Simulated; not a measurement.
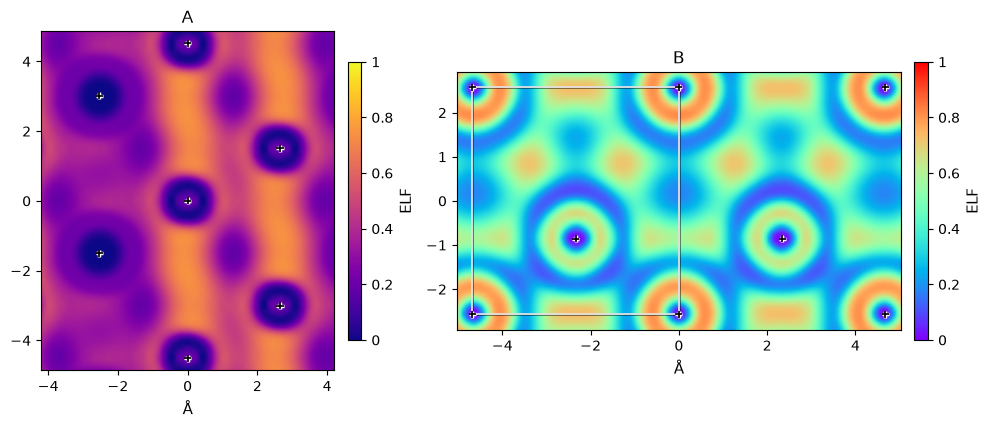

The ELF of 2 systems, each on a plane through atoms (crosses mark nuclei in the plane).

All numbers below come from an electronic-structure code, DFT LDA, scalar-relativistic, plane waves, PAW.

System 1: Al2Zn, the (110) plane of the conventional cell. Space group P-3m1; a structure from a database of computed crystals, not necessarily the ambient phase; changed on purpose from its base cell (shift of Al1 along [0 0 1], its symmetry partners moved alike: +0.000 A in the relaxed cell; c/a of the conventional cell at fixed volume 2.9572); computed pressure about 4 GPa in this cell.

```
Al Zn
1.0
     2.60662    0.00000    0.00000
    -1.30331    2.25740    0.00000
     0.00000    0.00000    7.70829
Al Zn
2 1
Direct
  0.33333 0.66667 0.32822
  0.66667 0.33333 0.67178
  0.00000 0.00000 0.00000
```

System 2: ZrTi, the (110) plane of the conventional cell. Space group P-6m2; a structure from a database of computed crystals, not necessarily the ambient phase; computed pressure about 8 GPa in this cell; computed without spin polarisation.

```xyz
2
Lattice="2.9723 0.0000 0.0000 -1.4862 2.5741 0.0000 0.0000 0.0000 4.6800" Properties=species:S:1:pos:R:3 pbc="T T T"
Zr    0.0000    0.0000    0.0000
Ti    0.0000    1.7161    2.3400
```

> Which map belongs to which system?

Panel A is system 1, Al2Zn: the plane holds Al and Zn. Al–Zn (2.94 Å): the ELF is about 0.35 at the midpoint. Panel B is system 2, ZrTi: the plane holds Zr and Ti. Zr–Ti (2.90 Å): the ELF is about 0.20 at the midpoint (no shared electron pair shows on this line).

Of two timed runs behind this (LDA single point; inputs of 2 to 3 atoms), the shorter needed 22 s of wall time and the longer 34 s, on one thread of Arm Neoverse N1. Launch command: `dft run input.yaml --threads 1 --pin off --max-ram 2048MiB --backend cpu --events-out ev --progress --plain --runs-dir out`. The hosts were shared with other jobs. The program was a development build.
